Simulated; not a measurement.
AlN

```
Al N
1.0
     4.37714    0.00000    0.00000
     0.00000    4.37714    0.00000
     0.00000    0.00000    4.37714
Al N
4 4
Direct
  0.00000 0.00000 0.00000
  0.50000 0.50000 0.00000
  0.50000 0.00000 0.50000
  0.00000 0.50000 0.50000
  0.75000 0.25000 0.25000
  0.25000 0.75000 0.25000
  0.25000 0.25000 0.75000
  0.75000 0.75000 0.75000
```

Space group F-43m; a structure from a database of computed crystals, not necessarily the ambient phase; PAW files of the earlier set (soft_1).

All numbers below come from DFT PBEsol, scalar-relativistic, plane waves, PAW.

The density is the valence pseudo-density of a PAW calculation; it isn't the true density close to the nuclei.

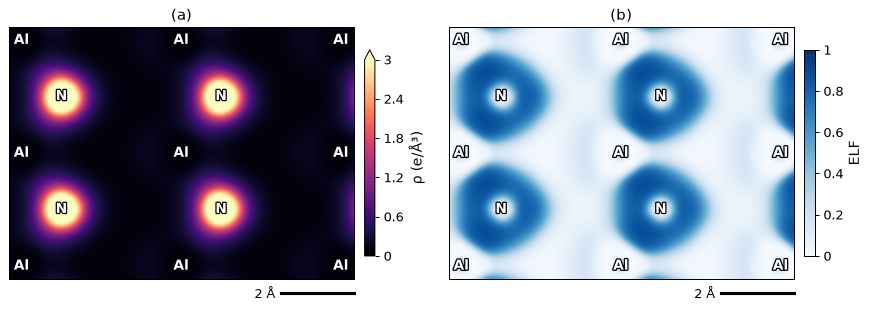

Figure 1. (a) valence pseudo-density; (b) electron localisation function on the (011) plane of the conventional cell.

> Read the bonding off the picture.

The plane passes through Al and N nuclei. Al–N (1.90 Å): ρ at the midpoint is about 0.68 e/Å³; the ELF peaks at about 0.90 between the atoms, as expected for a polar covalent bond. Between the atoms the lowest density in this plane is 0.05 e/Å³.

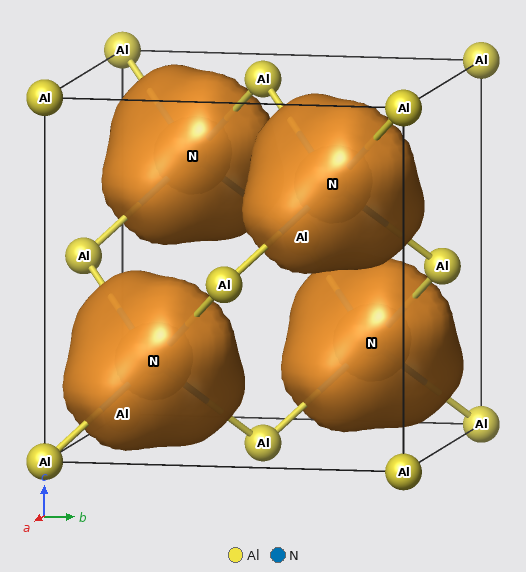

Figure 2. Isosurface of the ELF at 0.7 (orange), seen slightly off an axis. Core shells and regions of very low density are left out. Sticks mark near contacts.

> Identify the bonds, lone pairs and shells in this picture.

The ELF exceeds this value in four regions on N in which the atom's valence shell and bonds are merged, counted in one cell of 8 atoms. Regions shared between cells count once.

> Does the calculation make it a metal, or give it a gap?

It is gapped, with a Kohn–Sham gap of 3.2 eV on the k-point mesh (the band edges may lie off the mesh, which would make the gap smaller).

The PBEsol single point behind this (8 atoms in its input) took 5 s on 2 threads of Intel Xeon at 2.5 GHz (Skylake/Cascade Lake), with a peak memory of 0.34 GiB. Launch command: `dft run input.yaml --threads 2 --pin off --max-ram 4096MiB --backend cpu --events-out ev --progress --plain --runs-dir out`. The host was shared, and the program was a development build.
